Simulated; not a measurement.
## Single-point calculation, with input and output: B19N18 (charge +3)

System: B19N18 (defect cell, 37 atoms in the cell, total charge +3).
Method: DFT, PBE, plane waves, PAW, no spin polarisation.

The structure derives from a Materials Project entry.

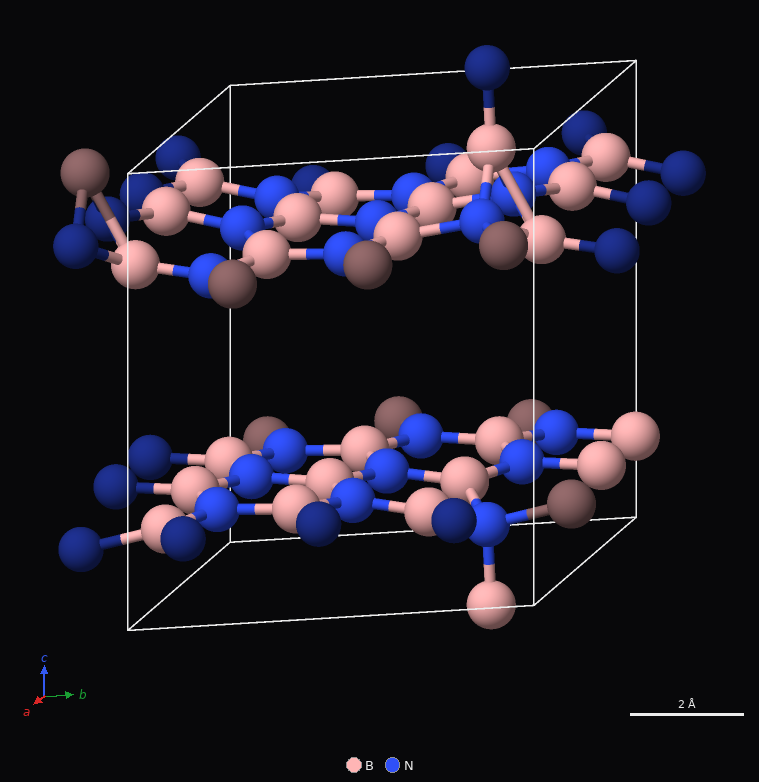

**Figure 1.** The input geometry (ball-and-stick view of the cell of the calculation, seen slightly off an axis; neighbours outside the cell are drawn fainter). An atom can appear more than once, as a periodic image.

Input:
```yaml
crystal:
  lattice:
    - [3.7682717313, -6.5268380953, 0.0]
    - [-7.5365434625, 0.0, 0.0]
    - [0.0, 0.0, -8.3431560662]
  atoms:
    - { symbol: B, position: [0.4821623974, 0.618939676, 0.7938310642] }
    - { symbol: B, position: [0.1541171859, 0.6298288528, 0.79541409] }
    - { symbol: B, position: [0.8151550382, 0.6189166142, 0.7937950492] }
    - { symbol: B, position: [0.4834874631, 0.2885973633, 0.7884530302] }
    - { symbol: B, position: [0.1564474134, 0.2971251294, 0.7721058725] }
    - { symbol: B, position: [0.819062905, 0.2971329791, 0.7720832962] }
    - { symbol: B, position: [0.4855919995, 0.9649516774, 0.8203349597] }
    - { symbol: B, position: [0.1577558322, 0.9649346089, 0.8203128207] }
    - { symbol: B, position: [0.8268054876, 0.9752535397, 0.7686945622] }
    - { symbol: B, position: [0.5290714383, 0.3793347399, 0.2120916125] }
    - { symbol: B, position: [0.1957454705, 0.3811132894, 0.2187656168] }
    - { symbol: B, position: [0.8641664456, 0.3811105265, 0.2187952421] }
    - { symbol: B, position: [0.5287573279, 0.0474331199, 0.212933193] }
    - { symbol: B, position: [0.1974756144, 0.0474299861, 0.2129031095] }
    - { symbol: B, position: [0.8691054862, 0.0594049213, 0.1935313614] }
    - { symbol: B, position: [0.5180187782, 0.7080093792, 0.195476058] }
    - { symbol: B, position: [0.1955962252, 0.7123874116, 0.2208107392] }
    - { symbol: B, position: [0.8687963215, 0.7080163156, 0.1954158173] }
    - { symbol: "N", position: [0.4186342798, 0.4916849842, 0.2099168032] }
    - { symbol: "N", position: [0.0850441369, 0.4912878654, 0.2222866766] }
    - { symbol: "N", position: [0.7518559155, 0.4916899997, 0.2099032801] }
    - { symbol: "N", position: [0.4184474676, 0.1580882784, 0.2159404923] }
    - { symbol: "N", position: [0.0848063829, 0.1576957224, 0.2083237708] }
    - { symbol: "N", position: [0.7516903708, 0.1576906427, 0.2083649076] }
    - { symbol: "N", position: [0.418719118, 0.824685411, 0.2117587578] }
    - { symbol: "N", position: [0.0847703129, 0.824684016, 0.2117180395] }
    - { symbol: "N", position: [0.7504013277, 0.8220189016, 0.1387522114] }
    - { symbol: "N", position: [0.5958356843, 0.5132952094, 0.7865322118] }
    - { symbol: "N", position: [0.2660294542, 0.5194945267, 0.7828065342] }
    - { symbol: "N", position: [0.9318752875, 0.5195026893, 0.7827676606] }
    - { symbol: "N", position: [0.5982630855, 0.1813576214, 0.7937257564] }
    - { symbol: "N", position: [0.2614748106, 0.1813575894, 0.7937646547] }
    - { symbol: "N", position: [0.9330367606, 0.1877097782, 0.7532915637] }
    - { symbol: "N", position: [0.6103733692, 0.8518872636, 0.8337547144] }
    - { symbol: "N", position: [0.2645487621, 0.8506789809, 0.8205202748] }
    - { symbol: "N", position: [0.9199306636, 0.8518949452, 0.8337126361] }
    - { symbol: B, position: [-0.2440318445, -0.1666518365, -0.036501359] }
  host:
    lattice:
      - [2.5121811542, 0.0, 0.0]
      - [-1.2560905771, 2.1756126984, 0.0]
      - [0.0, 0.0, 8.3431560662]
    atoms:
      - { symbol: B, position: [0.3333333333, 0.6666666667, 0.25] }
      - { symbol: B, position: [0.6666666667, 0.3333333333, 0.75] }
      - { symbol: "N", position: [0.3333333333, 0.6666666667, 0.75] }
      - { symbol: "N", position: [0.6666666667, 0.3333333333, 0.25] }
total_charge: 3
basis:
  ecutwfc: 420
  xc_grid: 1
kpoints:
  mp_grid: { grid: [2, 2, 2], shift: [0.0, 0.0, 0.0] }
hamiltonian:
  xc: pbe
scf:
  occupations: { method: methfessel_paxton, width: 0.05 }
  algorithm: direct_min
output:
  forces: true
  eigenvalues: true
```

Run on 4 threads of Arm Neoverse V2, 24 GiB of memory available, shared host.

Run as:
```bash
dft run input.yaml --threads 4 --pin off --max-ram 10240MiB --backend cpu --events-out ev --progress --plain --runs-dir out
```

What the program printed:
```
Engine: dft, aarch64-unknown-linux-gnu
Pseudopotentials: kind: paw
Pseudopotential: B, paw, valence charge 3, recommended cutoff 420 eV (normal), B.paw
Pseudopotential: N, paw, valence charge 5, recommended cutoff 420 eV (normal), N.paw
Functional definition: PBE
  parameter kappa = 0.804
  parameter beta = 0.06672455060314922
  exchange = pbe_x(kappa = kappa, mu = beta*pi^2/3)
  correlation = pbe_c(beta = beta)
Crystal: 37 atoms, lattice volume = 410.398 Å³
Basis set: ecut = 420 eV, 8031 PW (Γ)
Bands: 109, of which v1, the nominal top of the filled ones, is band 72 counted from 1 (71 counted from 0)
Symmetry: 1 space group operations
Space group: P1 (ITA 1), of the structure as read, at distance tolerance 7.4e-5 Å
k-points: 8
Non-local potential: B, projectors of the file, l = 0: 2, l = 1: 2, l = 2: 1
Non-local potential: N, projectors of the file, l = 0: 2, l = 1: 2, l = 2: 1
PAW form: soft (Blöchl's): semilocal exchange-correlation on the pseudo side does not see the compensation charge
PAW one-centre angular grid: B, 110 points (default); XC on 64 Gauss nodes
PAW one-centre angular grid: N, 110 points (default); XC on 64 Gauss nodes
Initial density: superposition of atomic densities (neutral atoms scaled as one to the charged cell's electrons: chi_scale 0, normalization atom), corrected by the library's trained network
Initial wavefunctions: pseudopotential atomic-orbital guess
Functional: x = pbe(κ = 0.804, μ = 0.2195149727645171), c = pbe(β = 0.06672455060314922)
SCF iter   1: F=—  HF=-9929.273884 eV  |F-HF|=—  |Δ(HF+E_count)|=         —  Δρ=2.91e-2  dr2=4.63e0  ethr=1.77e-3  ⟨swp⟩=13.1  Hψ=4607  notcnv=0
preconditioner: auto → Resta (q_TF=auto, 2.291 Å⁻¹)  ε∞=3.0  [insulator: Δε(μ)=2.749 eV  Ē_g=15.542 eV  σ=0.050 eV  W_gap=1.00  n_scr=84 (ndim 8)  ℏωp=22.0 eV  f_vac=0.206  D(μ)=0.00/eV (n_scr^D=0)  ε∞_Penn≈3.0]
SCF iter   2: F=—  HF=-9928.181042 eV  |F-HF|=—  |Δ(HF+E_count)|=    1.09e0  Δρ=1.96e-2  dr2=1.30e0  ethr=1.77e-3  ⟨swp⟩=7.2  Hψ=3004  notcnv=0  defer=3
iter 3 solved again at ethr=2.69e-5 eV; its pass at ethr=9.06e-4 eV (dr2=3.88e-2 eV) is discarded
SCF iter   3: F=—  HF=-9927.777896 eV  |F-HF|=—  |Δ(HF+E_count)|=   4.03e-1  Δρ=2.05e-3  dr2=4.07e-2  ethr=2.69e-5  ⟨swp⟩=4.5  Hψ=3801  notcnv=0  defer=5
SCF iter   4: F=—  HF=-9927.765430 eV  |F-HF|=—  |Δ(HF+E_count)|=   1.25e-2  Δρ=5.33e-4  dr2=1.35e-3  ethr=2.69e-5  ⟨swp⟩=5.5  Hψ=1882  notcnv=0  defer=10
SCF iter   5: F=—  HF=-9927.765028 eV  |F-HF|=—  |Δ(HF+E_count)|=   4.02e-4  Δρ=1.04e-4  dr2=4.77e-5  ethr=9.39e-7  ⟨swp⟩=3.2  Hψ=1531  notcnv=0  defer=2
SCF iter   6: F=—  HF=-9927.765018 eV  |F-HF|=—  |Δ(HF+E_count)|=   9.93e-6  Δρ=3.57e-5  dr2=4.22e-6  ethr=3.31e-8  ⟨swp⟩=3.0  Hψ=1823  notcnv=0
SCF iter   7: F=—  HF=-9927.765017 eV  |F-HF|=—  |Δ(HF+E_count)|=   1.17e-6  Δρ=9.15e-6  dr2=3.75e-7  ethr=2.93e-9  ⟨swp⟩=3.0  Hψ=1661  notcnv=0
SCF iter   8: F=—  HF=-9927.765017 eV  |F-HF|=—  |Δ(HF+E_count)|=   1.16e-7  Δρ=1.38e-6  dr2=1.13e-8  ethr=2.61e-10  ⟨swp⟩=2.2  Hψ=1450  notcnv=0
Mixer restart at iter 8: flushing history
iteration 9: the input's own smearing fills from here on; a Gaussian of 0.05 eV has filled iterations ahead of it
SCF iter   9: F=—  HF=-9927.765017 eV  |F-HF|=—  |Δ(HF+E_count)|=         —  Δρ=3.80e-7  dr2=5.01e-10  ethr=7.88e-12  ⟨swp⟩=3.0  Hψ=1840  notcnv=0
SCF iter  10: F=-9927.765017 eV  HF=-9927.765017 eV  |F-HF|=2.00e-11  |Δ(HF+E_count)|=  1.36e-10  S|Δr|=    0.00e0  Δρ=9.05e-8  dr2=2.97e-11  ethr=1.00e-12  ⟨swp⟩=2.2  Hψ=1453  notcnv=0
SCF 1 converged in 10 iterations: F = -9927.765017 eV  dr2 = 2.97e-11
  Residual-converged pass: ⟨swp⟩=2.0  Hψ=1031  notcnv=0  max |occ|·‖R‖ = 6.6e-6 eV (tolerance 6.7e-6 eV)  dr2=2.92e-11  dr2_onsite=8.87e-13  max |Δocc| = 1.4e-125
  greatest PAW one-centre occupation: 0.798 electrons in one spin orbital (limit 2), on the N atom at site 27 (counted from 0), in its partial waves of l = 0
```

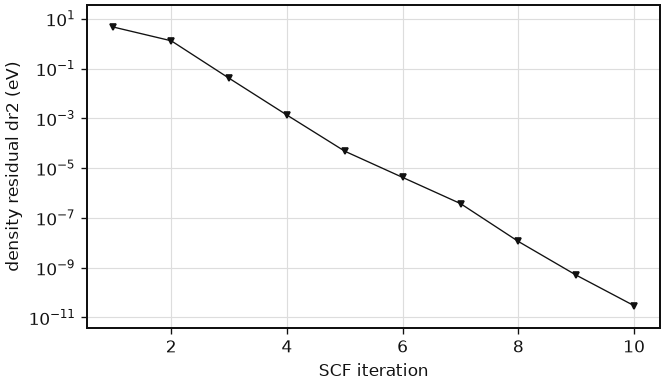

**Figure 2.** Convergence of the self-consistent field: density residual dr2 against the SCF iteration. The residual falls at every step.

```
SCF converged after 10 iterations
Stability not checked: this state was not tested for a lower state beside it, because cold or Methfessel-Paxton smearing, or corrected tetrahedra, fill the levels in a way that the test cannot read (fill_not_monotonic; see scf.lower_state_search)
Free energy (F): -9927.765017 eV
Harris-Foulkes:  -9927.765017 eV  (|F-HF|=2.00e-11)
Internal energy: -9927.765017 eV  (E = F + TS)
E sigma→0 (E₀):  -9927.765017 eV
Fermi energy:    3.991080 eV
Step filling:    the computed levels leave a gap of 1.6733 eV = 33.5 smearing widths at the electron count; against every level under it full and every level over it empty, smearing changes F+E_penalty+E_count by +1.11e-121 meV and its σ→0 estimate by -1.54e-119 meV
--- Per-component energies (eV) ---
  E_band       = -692.618578
  E_kinetic    = 3283.311419
  E_local      = -9996.982961  (includes V_loc(G=0)·N_el)
  E_nonlocal   = 1044.049525
  E_hartree    = 3719.270454
  E_xc         = -1657.704737
  E_vxc        = -2052.717079  (∫ρ·V_xc dr)
  E_paw        = -3796.604135  (= ΣΔE_a)
  E_vpaw       = -408.822101  (= ΣTr[D̂ρ^β])
  E_aug_tail   = 0.001795  (compensation charges beyond the density's cutoff)
  E_ewald      = -2523.106377
  E_smearing   = 0.000000  (= −TS)
  E_closure    = -0.000000  (closes the sum)
  E_deformation_potential = 33.288646  (in the stress; not in F)
  Σ components = -9927.765017   (vs F -9927.765017, Δ=0.00e0)
--- Forces (eV/Å), atoms counted from 1 ---
  atom   1  B      0.02130923    -0.01335602    -0.00085323
  atom   2  B      0.00501308     0.00207679    -0.00707964
  atom   3  B     -0.00224761     0.02346461    -0.00017642
  atom   4  B     -0.01437460    -0.00806043     0.00256708
  atom   5  B     -0.00411141    -0.00367686    -0.01259905
  atom   6  B     -0.00549844    -0.00104418    -0.01246447
  atom   7  B     -0.00609747    -0.00514743    -0.00615974
  atom   8  B     -0.00907571    -0.00548653    -0.00649325
  atom   9  B     -0.00968407    -0.00721898     0.00931191
  atom  10  B     -0.00444570    -0.00210752     0.00525469
  atom  11  B      0.00142933     0.00138511    -0.00477259
  atom  12  B      0.00102645    -0.00006318    -0.00219034
  atom  13  B      0.00668925     0.00016052     0.00337605
  atom  14  B      0.00289438     0.00422752     0.00331775
  atom  15  B     -0.00474388    -0.00153571     0.01263546
  atom  16  B      0.00778052     0.00221291    -0.00144914
  atom  17  B     -0.00143959    -0.00007401     0.00071698
  atom  18  B      0.00747743     0.00631262    -0.00359815
  atom  19  N      0.00008938    -0.00403640     0.00466078
  atom  20  N      0.00176534     0.00092916     0.00871842
  atom  21  N     -0.00357124     0.00174942     0.00450097
  atom  22  N     -0.00152289     0.00034619     0.00444611
  atom  23  N      0.00504359     0.00111258     0.00740846
  atom  24  N      0.00322324     0.00289179     0.00755008
  atom  25  N     -0.00262839    -0.00217151     0.00953081
  atom  26  N     -0.00397761    -0.00081514     0.00986764
  atom  27  N      0.01120174     0.00864472     0.00027296
  atom  28  N     -0.01626015    -0.01216424    -0.00794891
  atom  29  N     -0.00357336     0.00297581     0.00163412
  atom  30  N     -0.00082831    -0.00094824     0.00086939
  atom  31  N      0.00023588     0.01101830    -0.00465211
  atom  32  N      0.01228903    -0.00515646    -0.00265270
  atom  33  N      0.00249683    -0.00194557    -0.00238769
  atom  34  N      0.02023653    -0.01083357    -0.00502742
  atom  35  N     -0.00790738    -0.00238270    -0.00640338
  atom  36  N      0.00281296     0.02337715    -0.00309636
  atom  37  B     -0.01130784    -0.00452297    -0.00518367
  max |Σ_I F_I| component: 1.45e-3 eV/Å
--- Band table (eV; the first three rows and the last of 8) ---
  k-point 0: bands = ["-16.7872", "-15.0564", "-14.6524", "-14.3315", "-13.8612", "-13.7267", "-13.5548", "-13.4204", "-13.3845", "-12.6739", "-12.6498", "-12.5786", "-12.5583", "-12.3435", "-12.1157", "-12.0846", "-11.0846", "-10.9674", "-7.1501", "-6.2312", "-5.6958", "-5.4693", "-5.4201", "-5.1745", "-5.0755", "-4.9189", "-4.8727", "-4.8008", "-4.7762", "-4.7654", "-4.6455", "-4.4227", "-4.3804", "-3.9272", "-3.8536", "-3.8480", "-3.8091", "-3.6821", "-3.6661", "-2.8415", "-2.5638", "-2.3016", "-1.8773", "-1.7877", "-1.7200", "-1.6277", "-1.4974", "-1.4617", "-1.2428", "-1.0090", "-0.8409", "-0.7497", "-0.5705", "-0.4779", "-0.4530", "-0.3728", "-0.3196", "-0.1771", "-0.1103", "0.4104", "0.4224", "0.6028", "0.6128", "0.8054", "0.8623", "0.9533", "1.4923", "1.5993", "1.6682", "1.8826", "2.4034", "3.1532", "4.8888", "6.5913", "6.6068", "7.0793", "7.6414", "7.8233", "7.9219", "8.0047", "8.0121", "8.6453", "9.2426", "9.2433", "9.4615", "9.5362", "9.7639", "10.2409", "10.2639", "10.3790", "10.3947", "10.5557", "10.6652", "10.7791", "10.9044", "10.9865", "11.2361", "11.4809", "11.9341", "12.0171", "12.1151", "12.3227", "12.4494", "12.5239", "12.5918", "12.8434", "13.1848", "13.2134", "13.4066"]
  k-point 1: bands = ["-16.7870", "-15.0575", "-14.6512", "-14.3314", "-13.8610", "-13.7275", "-13.5546", "-13.4203", "-13.3844", "-12.6742", "-12.6500", "-12.5788", "-12.5585", "-12.3437", "-12.1156", "-12.0845", "-11.0846", "-10.9674", "-7.1497", "-6.2307", "-5.6958", "-5.4621", "-5.4199", "-5.1745", "-5.0749", "-4.9188", "-4.8746", "-4.8008", "-4.7764", "-4.7662", "-4.6457", "-4.4228", "-4.3806", "-3.9260", "-3.8539", "-3.8497", "-3.8101", "-3.6828", "-3.6662", "-2.8541", "-2.5597", "-2.2861", "-1.8365", "-1.7869", "-1.7191", "-1.6276", "-1.4987", "-1.4613", "-1.3128", "-1.0018", "-0.8410", "-0.7537", "-0.5733", "-0.4779", "-0.4542", "-0.3410", "-0.3195", "-0.1433", "-0.0766", "0.4164", "0.4334", "0.5564", "0.5925", "0.7769", "0.8307", "0.9092", "1.4879", "1.5983", "1.6580", "1.8906", "2.3946", "3.1541", "4.9064", "6.6286", "6.7890", "7.1829", "7.6033", "7.7987", "7.9385", "7.9546", "8.3728", "8.7510", "8.8619", "9.2125", "9.2352", "9.4308", "9.5353", "9.9671", "10.1639", "10.1916", "10.3633", "10.7434", "10.7836", "10.8773", "11.3381", "11.4965", "11.6429", "11.9481", "11.9868", "12.1331", "12.2913", "12.3151", "12.5082", "12.7024", "12.7143", "12.8773", "12.8800", "13.1910", "13.3332"]
  k-point 2: bands = ["-16.7348", "-14.9348", "-14.9102", "-14.4473", "-14.1356", "-13.9047", "-13.3784", "-13.2981", "-13.0412", "-13.0092", "-12.7044", "-12.4292", "-12.3387", "-12.2779", "-11.6377", "-11.5708", "-11.4299", "-11.3842", "-7.2778", "-7.0411", "-6.2174", "-5.9336", "-5.8871", "-5.8151", "-5.5736", "-5.2822", "-5.0306", "-4.9282", "-4.8458", "-4.5854", "-3.9147", "-3.5545", "-3.4541", "-3.2728", "-3.2129", "-3.0729", "-3.0245", "-2.7120", "-2.3790", "-2.3513", "-2.3270", "-2.2076", "-2.1712", "-2.0851", "-2.0785", "-1.8983", "-1.8531", "-1.6688", "-1.3195", "-1.2209", "-1.1472", "-1.1308", "-0.9142", "-0.8213", "-0.6013", "-0.5606", "-0.3764", "-0.2081", "-0.0934", "-0.0735", "-0.0176", "0.2371", "0.6129", "0.7604", "0.9355", "0.9874", "1.2570", "1.4710", "2.1024", "2.1999", "2.2434", "2.3972", "4.8274", "6.5412", "6.7854", "7.0764", "7.1711", "7.4285", "7.8390", "8.1735", "8.3459", "8.5015", "8.7940", "8.8074", "8.9009", "9.5248", "9.5906", "9.9130", "10.0977", "10.1592", "10.4732", "10.7327", "10.9001", "11.3043", "11.6605", "11.9122", "12.1033", "12.2042", "12.4538", "12.5398", "12.7255", "12.9243", "12.9284", "13.1114", "13.2323", "13.2657", "13.5012", "13.7051", "13.8277"]
  k-point 7: bands = ["-16.7274", "-14.9956", "-14.9250", "-14.3058", "-14.2414", "-13.8984", "-13.3304", "-13.3128", "-13.0370", "-13.0162", "-12.5696", "-12.5215", "-12.3636", "-12.2748", "-11.6199", "-11.5916", "-11.4379", "-11.3777", "-7.6486", "-6.6451", "-6.4733", "-5.9587", "-5.8643", "-5.8279", "-5.5133", "-5.2100", "-5.0796", "-4.8393", "-4.7536", "-4.2875", "-3.8145", "-3.6104", "-3.4357", "-3.2903", "-3.2668", "-3.1647", "-3.1058", "-2.8018", "-2.4311", "-2.3620", "-2.3172", "-2.2127", "-2.1731", "-2.0923", "-2.0741", "-1.9752", "-1.6807", "-1.4777", "-1.3363", "-1.2511", "-1.2006", "-1.1132", "-0.9959", "-0.9153", "-0.7551", "-0.5620", "-0.4003", "-0.3870", "-0.1396", "-0.0744", "0.0889", "0.3653", "0.5846", "0.7302", "0.9127", "1.1990", "1.2754", "1.4384", "2.0825", "2.1985", "2.2558", "2.3477", "4.9168", "6.4550", "6.8081", "6.8772", "7.0667", "7.6991", "7.7886", "8.0561", "8.4409", "8.6843", "8.6892", "8.9010", "9.0796", "9.4732", "9.5979", "9.7969", "10.0282", "10.3163", "10.5113", "10.7522", "11.2462", "11.4464", "11.9107", "11.9629", "12.0258", "12.3603", "12.3932", "12.4708", "12.7478", "12.7874", "12.9203", "12.9973", "13.1682", "13.3702", "13.4651", "13.5752", "13.6836"]
```

Key numbers:

- outcome: converged
- electrons treated: 144
- free energy: −9927.7650 eV
- Fermi energy: 3.991 eV
- gap on the k-point mesh: 1.67 eV
- largest force (length of the vector): 0.025 eV/Å
- wall time: 39 s (CPU time 2.5 min)
- peak memory: 1.7 GiB

Notes:

Settings chosen away from the usual ones: scf.algorithm set to direct_min; scf.occupations.method set to methfessel_paxton (from gaussian); scf.occupations.width set to 0.05 (from 0.01); basis.xc_grid set to 1 (from 2). The cell is charged and computed with a neutralising background, so its energy and pressure depend on the cell and aren't those of a real crystal.
